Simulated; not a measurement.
# C4H5F3: trial inputs and their diagnosis

3 inputs were typed for C4H5F3. Each is run as it stands; the log then has to tell whether the result can be used.

Program: an electronic-structure code, Gaussian basis. Level of theory: the settings change from run to run. These are calculated values, not measurements.

### Step 1. The molecule

An earlier PBE0-D4 in a triple-zeta def2 set relaxation fixed the geometry.

SMILES `C/C=C/C(F)(F)F`, 12 atoms, charge 0, spin multiplicity 1.

Atoms are counted from 1 here; the program's logs count them from 0.

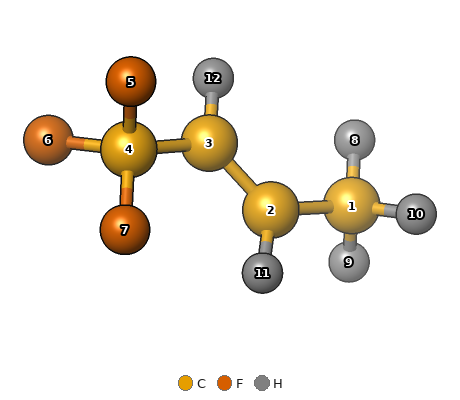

The geometry (carbon amber, fluorine orange, hydrogen grey); atoms are numbered from 1 in the order of the file.

Geometry (Å):

```mol
C4H5F3
  3D, bonds by distance, orders not assigned

 12 11  0  0  0  0  0  0  0  0999 V2000
   -0.2350   -1.9588   -0.0372 C   0  0
   -0.3472   -0.5103    0.2735 C   0  0
    0.3788    0.4399   -0.2949 C   0  0
    0.2451    1.8839    0.0364 C   0  0
    1.4044    2.3885    0.4926 F   0  0
   -0.0810    2.6048   -1.0502 F   0  0
   -0.6847    2.1280    0.9660 F   0  0
    0.5228   -2.1550   -0.7967 H   0  0
   -1.1931   -2.3506   -0.3918 H   0  0
    0.0194   -2.5259    0.8632 H   0  0
   -1.0809   -0.2231    1.0221 H   0  0
    1.1285    0.2233   -1.0491 H   0  0
  1  2  8  0
  2  3  8  0
  3  4  8  0
  4  5  8  0
  4  6  8  0
  4  7  8  0
  1  8  8  0
  1  9  8  0
  1 10  8  0
  2 11  8  0
  3 12  8  0
M  END
```

### Step 2. Input 1

in.yaml

```yaml
crystal:
  periodic: [false, false, false]
  atoms:
    - {symbol: C, position_ang: [-0.517100, -4.309390, -0.081863]}
    - {symbol: C, position_ang: [-0.763899, -1.122725, 0.601673]}
    - {symbol: C, position_ang: [0.833465, 0.967669, -0.648804]}
    - {symbol: C, position_ang: [0.539129, 4.144502, 0.080159]}
    - {symbol: F, position_ang: [3.089701, 5.254777, 1.083632]}
    - {symbol: F, position_ang: [-0.178221, 5.730622, -2.310342]}
    - {symbol: F, position_ang: [-1.506433, 4.681564, 2.125146]}
    - {symbol: H, position_ang: [1.150057, -4.741013, -1.752848]}
    - {symbol: H, position_ang: [-2.624808, -5.171426, -0.861919]}
    - {symbol: H, position_ang: [0.042747, -5.557015, 1.899075]}
    - {symbol: H, position_ang: [-2.377891, -0.490781, 2.248677]}
    - {symbol: H, position_ang: [2.482651, 0.491334, -2.308010]}
basis:
  gaussian: {orbitals: aug-cc-pVDZ}
hamiltonian: {xc: {name: B3LYP}, dispersion: d4}
```

On the command line:

```bash
> dft run in.yaml --threads 4 --pin off --events-out ev --progress --plain --max-ram 11315MiB
```

The log of the run:

```text
Functional definition: B3LYP
  name "B3LYP"
  cite "Stephens, Devlin, Chabalowski & Frisch, J. Phys. Chem. 98, 11623 (1994) doi:10.1021/j100096a001"
  cite "Becke, Phys. Rev. A 38, 3098 (1988) doi:10.1103/PhysRevA.38.3098"
  cite "Lee, Yang & Parr, Phys. Rev. B 37, 785 (1988) doi:10.1103/PhysRevB.37.785"
  cite "Vosko, Wilk & Nusair, Can. J. Phys. 58, 1200 (1980) doi:10.1139/p80-159"
  parameter a0 = 0.2
  parameter ax = 0.72
  parameter ac = 0.81
  exchange = (1 - a0 - ax)*slater_x + ax*b88_x + a0*exact_x
  correlation = (1 - ac)*vwn_rpa_c + ac*lyp_c
1796 factors; their error is unknown
mean field evaluation 1: about -12291.9220 eV, gradient 9.7e1 eV
mean field evaluation 2: about -10930.5428 eV, gradient 3.9e2 eV
mean field evaluation 4: about -10750.7425 eV, gradient 3.2e2 eV
mean field evaluation 8: about -12322.4277 eV, gradient 3.9e1 eV
mean field evaluation 16: about -12327.4673 eV, gradient 2.2e-5 eV
mean field evaluation 32: about -12223.1478 eV, gradient 1.6e2 eV
mean field evaluation 64: about -12324.9109 eV, gradient 2.7e1 eV
mean field evaluation 96: about -12318.7204 eV, gradient 3.0e1 eV
mean field evaluation 128: about -12324.8630 eV, gradient 5.2e0 eV
mean field -12327.46725382 eV, -453.0260657204 hartree, gradient 2.0e-5 eV, S^2 0.000000; 10 other end points of the search recorded, 0 dependent functions left out
reference -12327.46790310 eV, -453.0260895809 hartree; 28, 28 occupied and 178, 178 virtual orbitals, 1796 factors
Total energy: -12327.64664518 eV, -453.0326582313 hartree
```

Run time: 22 s. Hardware: 4 threads of Arm Neoverse V2, shared host; peak memory 0.65 GiB.

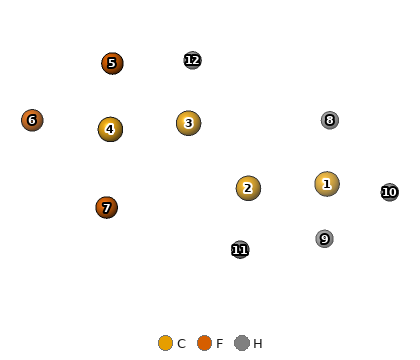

The geometry of this input.

Diagnosis: It ended without an error, which proves nothing about the input. The geometry is stretched to more than twice its size. The shortest distance is 2.39 Å (C3–H12), against 1.09 Å in the relaxed molecule. Its energy is no property of the relaxed molecule. Fix: use the relaxed coordinates.

### Step 3. Input 2

in.yaml

```yaml
crystal:
  periodic: [false, false, false]
  atoms:
    - {symbol: C, position_ang: [-0.235045, -1.958813, -0.037210]}
    - {symbol: C, position_ang: [-0.347227, -0.510330, 0.273488]}
    - {symbol: C, position_ang: [0.378848, 0.439850, -0.294911]}
    - {symbol: C, position_ang: [0.245059, 1.883865, 0.036436]}
    - {symbol: F, position_ang: [1.404409, 2.388535, 0.492560]}
    - {symbol: F, position_ang: [-0.081010, 2.604828, -1.050156]}
    - {symbol: F, position_ang: [-0.684742, 2.127984, 0.965975]}
    - {symbol: H, position_ang: [0.522753, -2.155006, -0.796749]}
    - {symbol: H, position_ang: [-1.193095, -2.350648, -0.391781]}
    - {symbol: H, position_ang: [0.019431, -2.525916, 0.863216]}
    - {symbol: H, position_ang: [-1.080860, -0.223082, 1.022126]}
    - {symbol: H, position_ang: [1.128478, 0.223333, -1.049096]}
basis:
  gaussian: {orbitals: cc-pVTZ-PP, fitting: {mean_field: def2-universal-jkfit}}
magnetization: {spin_polarized: true, initial_magnetization: 2}
hamiltonian: {xc: {name: PBE0}, dispersion: d3bj}
output: {forces: true}
```

The command is unchanged.

The log of the run:

```text
Functional definition: PBE0
  name "PBE0"
  cite "Adamo & Barone, J. Chem. Phys. 110, 6158 (1999) doi:10.1063/1.478522"
  cite "Perdew, Burke & Ernzerhof, Phys. Rev. Lett. 77, 3865 (1996) doi:10.1103/PhysRevLett.77.3865"
  parent pbe
  parameter a = 0.25
  parameter kappa = 0.804
  parameter beta = 0.06672455060314922
  exchange = (1 - a)*pbe_x(kappa = kappa, mu = beta*pi^2/3) + a*exact_x
  correlation = pbe_c(beta = beta)
Error: <dir> the basis set cc-pVTZ-PP has no functions for C
```

Wall time 0.05 s (4 threads of Arm Neoverse V2, shared host).

**Diagnosis.** The program refused the input. The basis set is misnamed or doesn't suit the job. It also asks for charge 0 and multiplicity 3, another species or state than the molecule above. To mend it, name an orbital basis set that the library holds for every element here, and set charge and spin to those of the species named.

### Step 4. Input 3

in.yaml

```yaml
crystal:
  periodic: [false, false, false]
  atoms:
    - {symbol: C, position_ang: [-0.235045, -1.958813, -0.037210]}
    - {symbol: C, position_ang: [-0.347227, -0.510330, 0.273488]}
    - {symbol: C, position_ang: [0.378848, 0.439850, -0.294911]}
    - {symbol: C, position_ang: [0.245059, 1.883865, 0.036436]}
    - {symbol: F, position_ang: [1.404409, 2.388535, 0.492560]}
    - {symbol: F, position_ang: [-0.081010, 2.604828, -1.050156]}
    - {symbol: F, position_ang: [-0.684742, 2.127984, 0.965975]}
    - {symbol: H, position_ang: [0.522753, -2.155006, -0.796749]}
    - {symbol: H, position_ang: [-1.193095, -2.350648, -0.391781]}
    - {symbol: H, position_ang: [0.019431, -2.525916, 0.863216]}
    - {symbol: H, position_ang: [-1.080860, -0.223082, 1.022126]}
    - {symbol: H, position_ang: [1.128478, 0.223333, -1.049096]}
basis:
  gaussian: {orbitals: x2c-TZVPPall, fitting: {mean_field: def2-universal-jkfit}}
total_charge: -1
magnetization: {spin_polarized: true, initial_magnetization: 1}
hamiltonian: {xc: {name: PBEsol}}
scf: {max_iter: 3}
output: {forces: true}
```

Launched as before.

The log of the run:

```text
Error: invalid value for `basis.gaussian`: such a run doesn't read scf.max_iter; remove what it names
```

It took 0.05 s on 4 threads of Arm Neoverse V2, shared host.

**Diagnosis.** The program refused the input. The input holds a key that doesn't belong there. It also asks for charge -1 and multiplicity 2, another species or state than the molecule above. Fix: remove the key, or spell it as the input reference has it, and set charge and spin to those of the species named.

### Step 5. Summary

```
input                level      ended                                                  cause    time
    1    B3LYP/aug-cc-pVDZ  converged  the geometry is stretched to more than twice its size    22 s
    2      PBE0/cc-pVTZ-PP    refused      the basis set is misnamed or doesn't suit the job  0.05 s
    3  PBEsol/x2c-TZVPPall    refused        the input holds a key that doesn't belong there  0.05 s
```

In words: 1 converged, 2 refused. A refusal costs next to no computing time. The dangerous case is the input that converges on a wrong geometry, charge, spin, basis or grid: often only a look at the input shows it.
